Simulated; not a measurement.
# KZrN: one candidate of a structure search, part 2 of 2

The task: take a trial cell of KZrN to zero force and stress.

DFT PBE, scalar-relativistic, plane waves, PAW. The steps go on from the part before.

**4. Spin check on a coarse mesh**

The input, input.yaml:

```yaml
crystal:
  lattice:
    - [3.6385229547, 0.0, 0.0]
    - [-1.8192614773, 3.151053311, 0.0]
    - [0.0, 0.0, 6.7363457646]
  atoms:
    - { symbol: K, position: [0.0, 0.0, 0.0] }
    - { symbol: Zr, position: [0.6666666667, 0.3333333333, 0.5], spin: 1.0 }
    - { symbol: "N", position: [0.3333333333, 0.6666666667, 0.5] }
basis:
  ecutwfc: 420
kpoints:
  mp_grid: { grid: [6, 6, 4] }
hamiltonian:
  xc: pbe
scf:
  occupations: { method: gaussian, width: 0.1 }
  lower_state_search: "off"
output:
  forces: true
  stress: true
  eigenvalues: true
  populations: true
magnetization:
  spin_polarized: true
```

The run is started by

```bash
$ dft run input.yaml --threads 1 --pin off --max-ram 2560MiB --backend cpu --events-out ev --progress --plain --runs-dir out
```

Standard output, cut to the lines that bear on the results:

```text
[...]
SCF converged after 18 iterations
Magnetization: 0.0818 μB (13.0409 up, 12.9591 down)
Absolute magnetization: 0.0909 μB (∫|ρ↑−ρ↓|, with the PAW one-centre terms)
Spin contamination: 0.0012 ħ² per cell (⟨S²⟩ above its minimum at these occupations)
Per-site moments (μB) at R_I (Å): [(0.00552283422489925, 1.5008907188082685), (0.018620073633189158, 0.8665396605281647), (-0.003069541305501974, 0.8665396605281647)]
Free energy (F): -6107.037089 eV
[...]
E sigma→0 (E₀):  -6107.031729 eV
Entropy (-TS):   -0.010720 eV (-3.573 meV/atom)
Fermi energy:    7.439239 eV
[...]
--- Forces (eV/Å), atoms counted from 1 ---
  atom   1  K      0.00000000    -0.00000000     0.00000000
  atom   2  Zr    -0.00000000     0.00000000     0.00000000
  atom   3  N      0.00000000    -0.00000000     0.00000000
[...]
--- Stress (GPa, compression-positive) ---
       -0.016072      -0.000000       0.000000
       -0.000000      -0.016072       0.000000
        0.000000       0.000000       0.111947
  P = ⅓ Tr σ = 0.0266 GPa (0.266 kbar)
--- Band table (eV; the first three rows and the last of 42) ---
  k-point 0 ↑: bands = ["-41.8245", "-24.4231", "-19.9085", "-19.8066", "-19.8066", "-7.8772", "-7.6958", "-7.6958", "-6.9775", "2.6733", "2.6733", "4.2798", "4.9442", "9.1523", "9.5633", "9.5633", "10.0993", "10.1202"]
[...]
--- Löwdin populations: 3 sites ---
  site symbol       q [e]    m [muB]
     0      K      8.5633    -0.0033
     1     Zr     11.5184     0.0846
     2      N      5.7723    -0.0051
  spilling = 0.005613 (of n_electrons = 26.000000)
```

Wall time 12 s (1 thread of Arm Neoverse V2, shared host); peak memory 0.36 GiB.

By site:

```csv
atom,Löwdin electrons
K1,8.56
Zr2,11.52
N3,5.77
```

The same cell is solved with trial moments on Zr. The largest site moment that stays is 0.02 μB and the cell's total 0.08 μB. The workflow keeps spin only above 0.25 μB on a site, so the next run goes without spin.

**5. Final relaxation**

The end of the coarse run is made exact in the group found at a tolerance of 0.06 Å and reduced to its primitive cell.

The input, input.yaml:

```yaml
crystal:
  lattice:
    - [3.6385229547, 0.0, 0.0]
    - [-1.8192614773, 3.151053311, 0.0]
    - [0.0, 0.0, 6.7363457646]
  atoms:
    - { symbol: K, position: [0.0, 0.0, 0.0] }
    - { symbol: Zr, position: [0.6666666667, 0.3333333333, 0.5] }
    - { symbol: "N", position: [0.3333333333, 0.6666666667, 0.5] }
basis:
  ecutwfc: 420
kpoints:
  mp_grid: { grid: [12, 12, 8] }
hamiltonian:
  xc: pbe
scf:
  occupations: { method: gaussian, width: 0.1 }
output:
  forces: true
  stress: true
  eigenvalues: true
relax:
  adjacent_minimum: "off"
  f_tol: 0.01
  max_steps: 80
  cell: { stress_tol: 0.05 }
```

The run is started by

```bash
$ dft run input.yaml --threads 1 --pin off --max-ram 2560MiB --backend cpu --events-out ev --progress --plain --runs-dir out
```

Standard output, cut to the lines that bear on the results:

```text
Warning: RAYON_NUM_THREADS=1 ignored (pool sized by the plan → 1); use --threads N
[...]
[... 5 set-up lines as earlier in the session ...]
[...]
Crystal: 3 atoms, lattice volume = 77.233 Å³
Basis set: ecut = 420 eV, 1499 PW (Γ), exchange–correlation on 50×50×96 points (8 copies of the dense FFT grid, shifted against one another)
Bands: 17, of which v1, the nominal top of the filled ones, is band 13 counted from 1 (12 counted from 0)
[... 1 set-up line as earlier in the session ...]
Space group: P-6m2 (ITA 187), of the structure as read, at distance tolerance 4.3e-5 Å
k-points: 95 of 1152 (time reversal used)
[...]
        0.000000       0.018484       0.000000
        0.000000       0.000000       0.012798
  P = ⅓ Tr σ = 0.0166 GPa (0.166 kbar)
--- Band table (eV; the first three rows and the last of 95) ---
  k-point 0: bands = ["-41.6913", "-24.3339", "-19.7518", "-19.6847", "-19.6847", "-7.7869", "-7.6102", "-7.6102", "-6.8914", "2.7716", "2.7716", "4.3763", "5.0682", "9.3139", "9.6866", "9.6866", "10.2236"]
[...]
--- Relaxed structure (3 steps of the walk, 3 accepted, 1 SCFs on fresh bases) ---
  F+E_penalty+E_count = -6107.02958622 eV   max|allowed force component| = 2.560e-16 eV/Å   (the final SCF, on the basis selected at the relaxed cell)
  cell:  # Å, volume = 76.5255 Å³
    - [3.6411015815510046, -2.8888023557565214e-11, 0.0]
    - [-1.8205507907504845, 3.153286467397311, 0.0]
    - [0.0, 0.0, 6.665152696990131]
  atoms:
    - { symbol: K, position: [6.10548719918561e-35, -5.432906267679741e-35, 0.0] }
    - { symbol: Zr, position: [0.6666666666666666, 0.33333333333333337, 0.49999999999999994] }
    - { symbol: N, position: [0.3333333333333333, 0.6666666666666667, 0.49999999999999994] }
```

Run time: 46 s. Hardware: 1 thread of Arm Neoverse V2, shared host; peak memory 0.45 GiB.

The steps of the relaxation:

```
step  E - E(step 1) (eV/cell)  largest force component (eV/Å)  pressure (GPa)  volume (Å³)
   1                   0.0000                          0.0000           -0.04        77.23
   2                  -0.0007                          0.0000           -0.07        77.02
   3                  -0.0014                          0.0000            0.03        76.53
   4                  -0.0009                          0.0000            0.02        76.53
```

Step 1 is the start. Step 4 repeats the geometry before it on a plane-wave basis chosen anew for that cell, so its energy need not be comparable with the rows above.

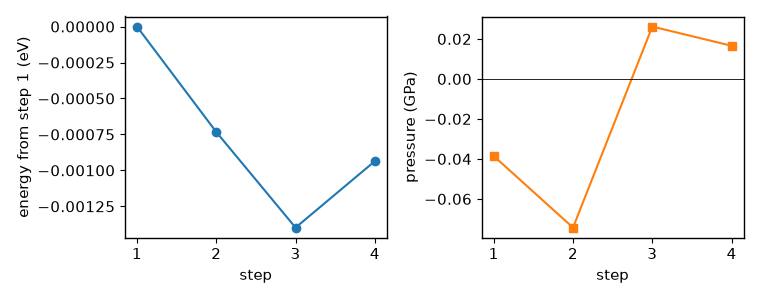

Energy and pressure along the relaxation.

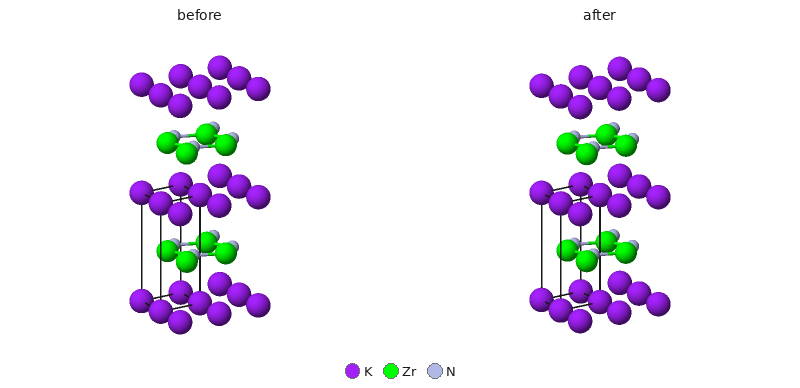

The structure before (left) and after (right) the relaxation, drawn at the same scale. The change is too small to see at this scale.

|  | before | after | change |
| --- | --- | --- | --- |
| a (Å) | 3.639 | 3.641 | +0.1 % |
| b (Å) | 3.639 | 3.641 | +0.1 % |
| c (Å) | 6.736 | 6.665 | -1.1 % |
| volume (Å³/atom) | 25.74 | 25.51 | -0.9 % |
| shortest distance (Å) | 2.101 | 2.102 | +0.1 % |
| space group (0.01 Å) | P-6m2 | P-6m2 | same |

The run keeps the 12 symmetry operations of the start, so it could not have lowered the symmetry.

**6. Changing settings: pseudopotentials.kind nc, pseudopotentials.accuracy standard, ecutwfc left out**

The input, input.yaml:

```yaml
crystal:
  lattice:
    - [3.6411015816, 0.0, 0.0]
    - [-1.8205507908, 3.1532864674, 0.0]
    - [0.0, 0.0, 6.665152697]
  atoms:
    - { symbol: K, position: [0.0, 0.0, 0.0] }
    - { symbol: Zr, position: [0.6666666667, 0.3333333333, 0.5] }
    - { symbol: "N", position: [0.3333333333, 0.6666666667, 0.5] }
kpoints:
  mp_grid: { grid: [12, 12, 8] }
hamiltonian:
  xc: pbe
  pseudopotentials: { kind: nc, accuracy: standard }
scf:
  occupations: { method: gaussian, width: 0.1 }
output:
  forces: true
  eigenvalues: true
  stress: true
```

The run is started by

```bash
$ dft run input.yaml --threads 1 --pin off --max-ram 2560MiB --backend cpu --events-out ev --progress --plain --runs-dir out
```

Standard output, cut to the lines that bear on the results:

```text
Warning: RAYON_NUM_THREADS=1 ignored (pool sized by the plan → 1); use --threads N
[...]
Pseudopotentials: kind: nc
Pseudopotential: K, nc, valence charge 9, recommended cutoff 1006.821291 eV (normal), K.nc.paw (PseudoDojo's, or run here from an input of PseudoDojo's; its table is named by hamiltonian.pseudopotentials.accuracy)
Pseudopotential: Zr, nc, valence charge 12, recommended cutoff 897.975746 eV (normal), Zr.nc.paw (PseudoDojo's, or run here from an input of PseudoDojo's; its table is named by hamiltonian.pseudopotentials.accuracy)
Pseudopotential: N, nc, valence charge 5, recommended cutoff 1142.878222 eV (normal), N.nc.paw (PseudoDojo's, or run here from an input of PseudoDojo's; its table is named by hamiltonian.pseudopotentials.accuracy)
[... 1 set-up line as earlier in the session ...]
[...]
Crystal: 3 atoms, lattice volume = 76.526 Å³
[...]
SCF iter   9: F=-2479.031683 eV  HF=-2479.031683 eV  |F-HF|=6.30e-9  |Δ(HF+E_count)|=   3.24e-7  Δρ=4.73e-6  dr2=2.51e-8  ethr=3.85e-10  ⟨swp⟩=10.9  Hψ=10847  notcnv=0
[...]
SCF converged after 9 iterations
Free energy (F): -2479.031683 eV
[...]
E sigma→0 (E₀):  -2479.027478 eV
Entropy (-TS):   -0.008410 eV (-2.803 meV/atom)
Fermi energy:    7.662325 eV
[...]
--- Forces (eV/Å), atoms counted from 1 ---
  atom   1  K     -0.00000000     0.00000000    -0.00000000
  atom   2  Zr     0.00000000    -0.00000000     0.00000000
  atom   3  N     -0.00000000     0.00000000    -0.00000000
[...]
--- Stress (GPa, compression-positive) ---
        0.055964       0.000000       0.000000
        0.000000       0.055964      -0.000000
        0.000000      -0.000000       0.013087
  P = ⅓ Tr σ = 0.0417 GPa (0.417 kbar)
--- Band table (eV; the first three rows and the last of 95) ---
  k-point 0: bands = ["-41.6386", "-24.2625", "-19.7031", "-19.6273", "-19.6273", "-7.7152", "-7.5380", "-7.5380", "-6.8039", "2.8420", "2.8420", "4.4483", "5.1438", "9.3917", "9.7580", "9.7580", "10.3092"]
[...]
```

It took 38 s on 1 thread of Arm Neoverse V2, shared host; peak memory 0.61 GiB.

```csv
run,ending,energy change,pressure (GPa),gap (eV),force (eV/Å),cycles,time
step 5,converged,-,0.0,0.00,0.00,-,46 s
variant,converged,not comparable,0.0,0.00,0.00,9,38 s
```

A change of potentials puts the total energy on another scale; pressure, gap, moments and forces, where computed, barely move.

**7. What came out**

What follows sums up all 2 parts. Changes of volume or cell count from the first structure of part 1.

```
                                                              quantity                                                                       value
                                symmetry at the end (tolerance 0.05 Å)                                                 space group P-6m2 (No. 187)
                                                     conventional cell  a = 3.641 Å, b = 3.641 Å, c = 6.665 Å, α = 90.00°, β = 90.00°, γ = 120.00°
                                                                volume                                                               25.51 Å³/atom
energy over the elements (uncorrected; H, N, O, F and Cl as molecules)                                                               -0.46 eV/atom
                                                       gap on the mesh                                                                none (metal)
```

In words: The space group P-6m2 (No. 187) is kept, and the volume per atom grows by 7.2 % from the first guess. It lies below the elements, which doesn't yet make it stable: competing phases were not computed in this session. No finished test with a distortion of lower symmetry is shown, so the end may be a saddle point. Other magnetic orders were not searched.
